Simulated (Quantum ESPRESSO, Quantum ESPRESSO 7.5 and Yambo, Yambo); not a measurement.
**RbBr (Fm-3m): G0W0 with Yambo, start to end**

Aim: the G0W0 gap of RbBr (Fm-3m) on PBE, step by step.

Calculated with Quantum ESPRESSO 7.5 and Yambo 5.3.0; PBE and many-body steps on it, plane waves.

The database entry behind the starting cell differs from later determinations by our own check (about 0.5 % short), so it need not match the best structure at ambient conditions.

### Step 1. The starting structure

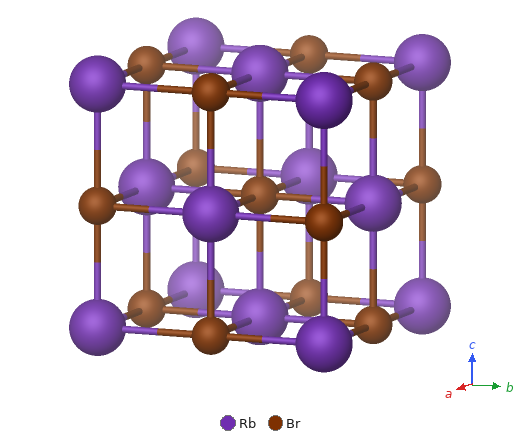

The starting structure, seen slightly off an axis (rubidium purple, bromine brown). This picture shows the conventional cell, with its axes. Some periodic images of atoms are drawn too.

As a file:

```cif
data_structure
_symmetry_space_group_name_H-M 'P 1'
_symmetry_Int_Tables_number 1
_cell_length_a 4.8465
_cell_length_b 4.8465
_cell_length_c 4.8465
_cell_angle_alpha 60.000
_cell_angle_beta 60.000
_cell_angle_gamma 60.000
_cell_volume 80.50
loop_
_atom_site_label
_atom_site_type_symbol
_atom_site_fract_x
_atom_site_fract_y
_atom_site_fract_z
_atom_site_occupancy
Rb1 Rb 0.00000 0.00000 0.00000 1
Br2 Br 0.50000 0.50000 0.50000 1
```

The cell and positions come from the Crystallography Open Database and are kept as given unless a step says otherwise.

### Step 2. Ground state

This step: Quantum ESPRESSO 7.5; DFT, PBE, plane waves, norm-conserving pseudopotentials.

The ground-state density comes first.

pw.in

```
&control
  calculation = 'scf'
  prefix = 'x'
  outdir = 'o'
  pseudo_dir = 'pseudo'
/
&system
  ibrav = 0
  nat = 2
  ntyp = 2
  ecutwfc = 76.0
  nbnd = 18
  force_symmorphic = .true.
/
&electrons
  conv_thr = 1e-10
  electron_maxstep = 80
  mixing_beta = 0.5
/
ATOMIC_SPECIES
  Rb 85.468 Rb.upf
  Br 79.904 Br.upf
CELL_PARAMETERS angstrom
  0.0000000000 3.4270000000 3.4270000000
  3.4270000000 0.0000000000 3.4270000000
  3.4270000000 3.4270000000 -0.0000000000
ATOMIC_POSITIONS crystal
  Rb 0.0000000000 0.0000000000 0.0000000000
  Br 0.5000000000 0.5000000000 0.5000000000
K_POINTS automatic
  6 6 6 0 0 0
```

The run is started by

```
$ OMP_NUM_THREADS=1 mpirun -n 4 pw.x -nk 4 -in pw.in > pw.out
```

What it wrote:

```text
Program PWSCF v.7.5 starts

     This program is part of the open-source Quantum ESPRESSO suite
     for quantum simulation of materials; please cite
         "P. Giannozzi et al., J. Phys.:Condens. Matter 21 395502 (2009);
         "P. Giannozzi et al., J. Phys.:Condens. Matter 29 465901 (2017);
         "P. Giannozzi et al., J. Chem. Phys. 152 154105 (2020);
     in publications or presentations arising from this work. More details at
     Message from routine setup:
     using ibrav=0 with symmetry is DISCOURAGED, use correct ibrav instead

     G-vector sticks info

     bravais-lattice index     =            0
     lattice parameter (alat)  =       9.1586  a.u.
     unit-cell volume          =     543.2114 (a.u.)^3
     number of atoms/cell      =            2
     number of atomic types    =            2
     number of electrons       =        26.00
     number of Kohn-Sham states=           18
     kinetic-energy cutoff     =      76.0000  Ry
     charge density cutoff     =     304.0000  Ry
     scf convergence threshold =      1.0E-10
     mixing beta               =       0.5000
     number of iterations used =            8  plain     mixing
     Exchange-correlation= PBE
                           (   1   4   3   4   0   0   0)

     celldm(1)=   9.158576  celldm(2)=   0.000000  celldm(3)=   0.000000
     celldm(4)=   0.000000  celldm(5)=   0.000000  celldm(6)=   0.000000

     crystal axes: (cart. coord. in units of alat)
               a(1) = (   0.000000   0.707107   0.707107 )
               a(2) = (   0.707107   0.000000   0.707107 )
               a(3) = (   0.707107   0.707107  -0.000000 )

     reciprocal axes: (cart. coord. in units 2 pi/alat)
               b(1) = ( -0.707107  0.707107  0.707107 )
               b(2) = (  0.707107 -0.707107  0.707107 )
               b(3) = (  0.707107  0.707107 -0.707107 )
     Pseudo is Norm-conserving + core correction, Zval =  9.0
     Generated using ONCVPSP code by D. R. Hamann
     Using radial grid of 2308 points,  6 beta functions with:
     Pseudo is Norm-conserving + core correction, Zval = 17.0
     Generated using ONCVPSP code by D. R. Hamann
     Using radial grid of 1098 points,  6 beta functions with:
     Rb                9.00    85.46800     Rb( 1.00)
     Br               17.00    79.90400     Br( 1.00)

     48 Sym. Ops., with inversion, found

   Cartesian axes

     site n.     atom                  positions (alat units)
         1        Rb     tau(   1) = (   0.0000000   0.0000000   0.0000000  )
         2        Br     tau(   2) = (   0.7071068   0.7071068   0.7071068  )

     number of k points=    16
                       cart. coord. in units 2pi/alat
        k(    1) = (   0.0000000   0.0000000   0.0000000), wk =   0.0092593
        k(    2) = (   0.1178511   0.1178511  -0.1178511), wk =   0.0740741
        k(    3) = (   0.2357023   0.2357023  -0.2357023), wk =   0.0740741
        k(    4) = (  -0.3535534  -0.3535534   0.3535534), wk =   0.0370370
        k(    5) = (   0.2357023   0.0000000  -0.0000000), wk =   0.0555556
        k(    6) = (   0.3535534   0.1178511  -0.1178511), wk =   0.2222222
        k(    7) = (  -0.2357023  -0.4714045   0.4714045), wk =   0.2222222
        k(    8) = (  -0.1178511  -0.3535534   0.3535534), wk =   0.2222222
        k(    9) = (   0.0000000  -0.2357023   0.2357023), wk =   0.1111111
        k(   10) = (   0.4714045   0.0000000  -0.0000000), wk =   0.0555556
     [... 4 further rows ...]
        k(   15) = (  -0.1178511  -0.3535534   0.5892557), wk =   0.2222222
        k(   16) = (  -0.7071068   0.2357023   0.0000000), wk =   0.1111111

     Dense  grid:    48671 G-vectors     FFT dimensions: (  54,  54,  54)

     Initial potential from superposition of free atoms

     starting charge      25.9752, renormalised to      26.0000
     Starting wfcs are   14 randomized atomic wfcs +    4 random wfcs

     per-process dynamical memory:    42.0 Mb

     Self-consistent Calculation

     iteration #  1     ecut=    76.00 Ry     beta= 0.50

     Threshold (ethr) on eigenvalues was too large:
     Diagonalizing with lowered threshold

     total energy              =    -325.15258804 Ry
     estimated scf accuracy    <       0.04918918 Ry

     iteration #  2     ecut=    76.00 Ry     beta= 0.50

     total energy              =    -325.16242894 Ry
     estimated scf accuracy    <       0.00291083 Ry

     iteration #  3     ecut=    76.00 Ry     beta= 0.50

     total energy              =    -325.16295240 Ry
     estimated scf accuracy    <       0.00065592 Ry

     iteration #  4     ecut=    76.00 Ry     beta= 0.50

     total energy              =    -325.16304432 Ry
     estimated scf accuracy    <       0.00002130 Ry

     iteration #  5     ecut=    76.00 Ry     beta= 0.50

     total energy              =    -325.16305109 Ry
     estimated scf accuracy    <       0.00000826 Ry

     iteration #  6     ecut=    76.00 Ry     beta= 0.50

     total energy              =    -325.16305317 Ry
     estimated scf accuracy    <       0.00000010 Ry

     iteration #  7     ecut=    76.00 Ry     beta= 0.50

     total energy              =    -325.16305322 Ry
     estimated scf accuracy    <          2.6E-09 Ry

     iteration #  8     ecut=    76.00 Ry     beta= 0.50

     total energy              =    -325.16305322 Ry
     estimated scf accuracy    <          2.4E-09 Ry

     iteration #  9     ecut=    76.00 Ry     beta= 0.50

     total energy              =    -325.16305323 Ry
     estimated scf accuracy    <          2.6E-10 Ry

     iteration # 10     ecut=    76.00 Ry     beta= 0.50

     End of self-consistent calculation

          k = 0.0000 0.0000 0.0000 (  5985 PWs)   bands (ev):

   -55.9828 -55.9828 -55.9808 -55.9808 -55.9808 -22.2901 -10.0526  -6.3615
    -6.3615  -6.3615   2.1322   2.1322   2.1322   6.4965   9.4189   9.4189
     9.4189  10.3081

          k = 0.1179 0.1179-0.1179 (  6099 PWs)   bands (ev):

   -55.9828 -55.9828 -55.9808 -55.9808 -55.9808 -22.2877 -10.0634  -6.3634
    -6.3634  -6.3495   1.8288   2.0377   2.0377   7.1363   9.2855   9.7469
     9.7469  10.7146

          k = 0.2357 0.2357-0.2357 (  6084 PWs)   bands (ev):

   -55.9828 -55.9828 -55.9808 -55.9808 -55.9808 -22.2830 -10.0847  -6.3672
    -6.3672  -6.3258   1.3478   1.8610   1.8610   8.3844   9.4406  10.6605
    10.6605  11.7308

          k =-0.3536-0.3536 0.3536 (  6116 PWs)   bands (ev):

     [... further k-points ...]

     highest occupied, lowest unoccupied level (ev):     2.1322    6.4965

!    total energy              =    -325.16305323 Ry
     estimated scf accuracy    <          5.2E-11 Ry

     The total energy is the sum of the following terms:
     one-electron contribution =    -217.74047561 Ry
     hartree contribution      =     108.04149937 Ry
     xc contribution           =     -58.74476161 Ry
     ewald contribution        =    -156.71931538 Ry

     convergence has been achieved in  10 iterations

     XML data file, charge density, pseudopotentials, collected wavefunctions

=------------------------------------------------------------------------------=
   JOB DONE.
=------------------------------------------------------------------------------=
```

Elapsed: 13 s, on 4 MPI ranks of Arm Neoverse V1, shared host; peak memory 0.33 GiB; 51 s of CPU time.

Numbers from this step:

| Item | Value |
| --- | --- |
| total energy | -4424.0687 eV |
| gap | 4.364 eV |
| k of the valence top | 0, 0, 0 |
| k of the conduction bottom | 0, 0, 0 |
| least direct gap | 4.364 eV |

The gap is direct, at Γ.

### Step 3. Bands along the symmetry lines

Levels along a band path, at the cheap level, show where the edges lie and whether the meshes to come will hold them.

pw.in

```
&control
  calculation = 'bands'
  prefix = 'x'
  outdir = 'o'
  pseudo_dir = 'pseudo'
/
&system
  ibrav = 0
  nat = 2
  ntyp = 2
  ecutwfc = 76.0
  nbnd = 19
  force_symmorphic = .true.
/
&electrons
  conv_thr = 1e-9
  electron_maxstep = 80
  diago_full_acc = .true.
  diago_thr_init = 5e-6
/
ATOMIC_SPECIES
  Rb 85.468 Rb.upf
  Br 79.904 Br.upf
CELL_PARAMETERS angstrom
  0.0000000000 3.4270000000 3.4270000000
  3.4270000000 0.0000000000 3.4270000000
  3.4270000000 3.4270000000 -0.0000000000
ATOMIC_POSITIONS crystal
  Rb 0.0000000000 0.0000000000 0.0000000000
  Br 0.5000000000 0.5000000000 0.5000000000
K_POINTS crystal
  50
  0.00000000 0.00000000 0.00000000 1
  0.06250000 0.00000000 0.06250000 1
  0.12500000 0.00000000 0.12500000 1
  0.18750000 0.00000000 0.18750000 1
  0.25000000 0.00000000 0.25000000 1
  0.31250000 0.00000000 0.31250000 1
  0.37500000 0.00000000 0.37500000 1
  0.43750000 0.00000000 0.43750000 1
  0.50000000 0.00000000 0.50000000 1
  0.51562500 0.03125000 0.51562500 1
  0.53125000 0.06250000 0.53125000 1
  0.54687500 0.09375000 0.54687500 1
  0.56250000 0.12500000 0.56250000 1
  0.57812500 0.15625000 0.57812500 1
  0.59375000 0.18750000 0.59375000 1
  0.60937500 0.21875000 0.60937500 1
  0.62500000 0.25000000 0.62500000 1
  0.37500000 0.37500000 0.75000000 1
  0.32812500 0.32812500 0.65625000 1
  0.28125000 0.28125000 0.56250000 1
  0.23437500 0.23437500 0.46875000 1
  0.18750000 0.18750000 0.37500000 1
  0.14062500 0.14062500 0.28125000 1
  0.09375000 0.09375000 0.18750000 1
  0.04687500 0.04687500 0.09375000 1
  0.00000000 0.00000000 0.00000000 1
  0.06250000 0.06250000 0.06250000 1
  0.12500000 0.12500000 0.12500000 1
  0.18750000 0.18750000 0.18750000 1
  0.25000000 0.25000000 0.25000000 1
  0.31250000 0.31250000 0.31250000 1
  0.37500000 0.37500000 0.37500000 1
  0.43750000 0.43750000 0.43750000 1
  0.50000000 0.50000000 0.50000000 1
  0.50000000 0.46875000 0.53125000 1
  0.50000000 0.43750000 0.56250000 1
  0.50000000 0.40625000 0.59375000 1
  0.50000000 0.37500000 0.62500000 1
  0.50000000 0.34375000 0.65625000 1
  0.50000000 0.31250000 0.68750000 1
  0.50000000 0.28125000 0.71875000 1
  0.50000000 0.25000000 0.75000000 1
  0.50000000 0.21875000 0.71875000 1
  0.50000000 0.18750000 0.68750000 1
  0.50000000 0.15625000 0.65625000 1
  0.50000000 0.12500000 0.62500000 1
  0.50000000 0.09375000 0.59375000 1
  0.50000000 0.06250000 0.56250000 1
  0.50000000 0.03125000 0.53125000 1
  0.50000000 0.00000000 0.50000000 1
```

What it wrote:

```text
[banner, memory and clock lines left out]
Program PWSCF v.7.5 starts

     Atomic positions and unit cell read from directory:
     o/x.save/

     Message from routine setup:
     using ibrav=0 with symmetry is DISCOURAGED, use correct ibrav instead

     G-vector sticks info

     bravais-lattice index     =            0
     lattice parameter (alat)  =       9.1586  a.u.
     unit-cell volume          =     543.2114 (a.u.)^3
     number of atoms/cell      =            2
     number of atomic types    =            2
     number of electrons       =        26.00
     number of Kohn-Sham states=           19
     kinetic-energy cutoff     =      76.0000  Ry
     charge density cutoff     =     304.0000  Ry
     Exchange-correlation= PBE
                           (   1   4   3   4   0   0   0)

     celldm(1)=   9.158576  celldm(2)=   0.000000  celldm(3)=   0.000000
     celldm(4)=   0.000000  celldm(5)=   0.000000  celldm(6)=   0.000000

     crystal axes: (cart. coord. in units of alat)
               a(1) = (   0.000000   0.707107   0.707107 )
               a(2) = (   0.707107   0.000000   0.707107 )
               a(3) = (   0.707107   0.707107  -0.000000 )

     reciprocal axes: (cart. coord. in units 2 pi/alat)
               b(1) = ( -0.707107  0.707107  0.707107 )
               b(2) = (  0.707107 -0.707107  0.707107 )
               b(3) = (  0.707107  0.707107 -0.707107 )
     Pseudo is Norm-conserving + core correction, Zval =  9.0
     Generated using ONCVPSP code by D. R. Hamann
     Using radial grid of 2308 points,  6 beta functions with:
     Pseudo is Norm-conserving + core correction, Zval = 17.0
     Generated using ONCVPSP code by D. R. Hamann
     Using radial grid of 1098 points,  6 beta functions with:
     Rb                9.00    85.46800     Rb( 1.00)
     Br               17.00    79.90400     Br( 1.00)

     48 Sym. Ops., with inversion, found

   Cartesian axes

     site n.     atom                  positions (alat units)
         1        Rb     tau(   1) = (   0.0000000   0.0000000   0.0000000  )
         2        Br     tau(   2) = (   0.7071068   0.7071068   0.7071068  )

     number of k points=    50
                       cart. coord. in units 2pi/alat
        k(    1) = (   0.0000000   0.0000000   0.0000000), wk =   0.0400000
        k(    2) = (   0.0000000   0.0883883   0.0000000), wk =   0.0400000
        k(    3) = (   0.0000000   0.1767767   0.0000000), wk =   0.0400000
[...]
[... 38 further rows ...]
        k(   49) = (   0.0441942   0.7071068   0.0000000), wk =   0.0400000
        k(   50) = (   0.0000000   0.7071068   0.0000000), wk =   0.0400000

     Dense  grid:    48671 G-vectors     FFT dimensions: (  54,  54,  54)

     The potential is recalculated from file :
     o/x.save/charge-density

     Starting wfcs are   14 randomized atomic wfcs +    5 random wfcs

     Band Structure Calculation

     End of band structure calculation

          k = 0.0000 0.0000 0.0000 (  5985 PWs)   bands (ev):

   -55.9826 -55.9826 -55.9807 -55.9807 -55.9807 -22.2901 -10.0526  -6.3615
    -6.3615  -6.3615   2.1322   2.1322   2.1322   6.4965   9.4189   9.4189
     9.4189  10.3081  10.3082

          k = 0.0000 0.0884 0.0000 (  6070 PWs)   bands (ev):

   -55.9826 -55.9826 -55.9807 -55.9807 -55.9807 -22.2896 -10.0546  -6.3642
[...]
9.5187  10.3390  10.4338

          k = 0.0000 0.1768 0.0000 (  6066 PWs)   bands (ev):

[...]
9.8118  10.4295  10.7897

          k =-0.0000 0.2652 0.0000 (  6074 PWs)   bands (ev):

[...]
k = 0.0000 0.4419-0.0000 (  6090 PWs)   bands (ev):

[...]
k =-0.0000 0.5303 0.0000 (  6086 PWs)   bands (ev):

[...]
k = 0.0000 0.6187-0.0000 (  6086 PWs)   bands (ev):

[...]
k = 0.4640 0.4640-0.0000 (  6051 PWs)   bands (ev):

[...]
k = 0.3315 0.3315-0.0000 (  6079 PWs)   bands (ev):

[...]
k = 0.3094 0.7071-0.0000 (  6052 PWs)   bands (ev):

[...]
k = 0.2210 0.7071-0.0000 (  6066 PWs)   bands (ev):

[...]
k = 0.1768 0.7071-0.0000 (  6062 PWs)   bands (ev):

[...]
k = 0.0442 0.7071 0.0000 (  6056 PWs)   bands (ev):

[...]
11.3692  11.5546  12.9881

          k = 0.0000 0.7071 0.0000 (  6074 PWs)   bands (ev):

   -55.9826 -55.9826 -55.9807 -55.9807 -55.9807 -22.2780  -9.9993  -6.5435
    -6.4335  -6.4335   1.6599   1.9738   1.9738   7.7485   9.2663  11.3356
    11.3440  11.5759  12.9667

     XML data file, pseudopotentials, collected wavefunctions
```

It took 13 s on 4 MPI ranks; peak memory 0.27 GiB; 50 s of CPU time.

Numbers from this step:

```
gap                        : 4.364 eV
k of the valence top       : 0, 0, 0
k of the conduction bottom : 0, 0, 0
least direct gap           : 4.364 eV
```

The gap is 4.364 eV, as in the run before at this level.

Electronic bands along the path, in eV, zero at the top of the highest filled band:

```tsv
point	band 10	band 11	band 12	band 13	band 14	band 15	band 16	band 17
Γ	-8.49	0.00	0.00	0.00	4.36	7.29	7.29	7.29
X	-8.57	-0.47	-0.16	-0.16	5.62	7.13	9.20	9.21
U	-8.52	-0.49	-0.41	-0.26	6.35	8.13	8.16	8.87
jump to K	-8.52	-0.49	-0.41	-0.26	6.35	8.13	8.16	8.87
Γ	-8.49	0.00	0.00	0.00	4.36	7.29	7.29	7.29
L	-8.45	-0.99	-0.35	-0.35	6.82	7.72	9.49	9.49
W	-8.48	-0.49	-0.35	-0.35	7.09	7.09	8.27	8.62
X	-8.57	-0.47	-0.16	-0.16	5.62	7.13	9.20	9.21
```

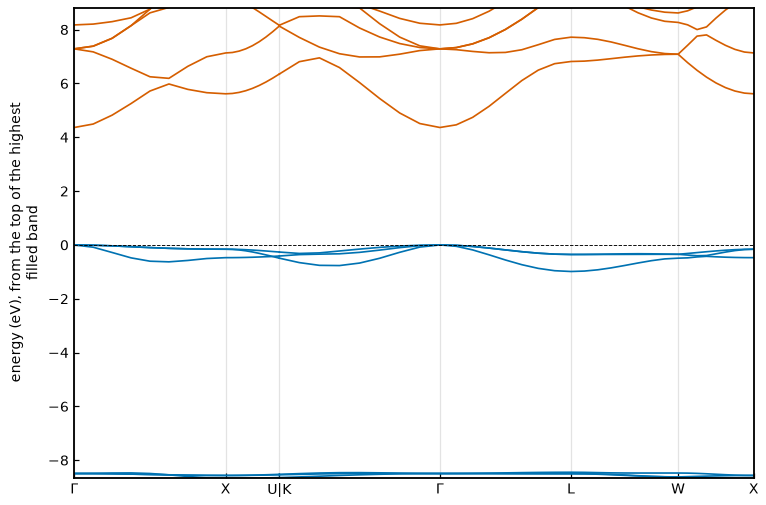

Electronic bands along the path; lines of filled and empty bands in two colours.

[end of part 1 of 2]

[Paths, hosts, dates, memory and timing lines, banners, echoed tables and standing remarks are left out of the program output.]

[Logs are printed without paths, hosts, clocks, repeated set-up lines and the standing remarks that a program may print on its own settings, such as how far it seeks lower states.]

[Runs of the session that timed out or met a known fault of the program may be left out.]

[Hosts, paths, dates, database ids (printed as entryN), source tags and the programs' standing remarks are cut or masked in the printed files.]
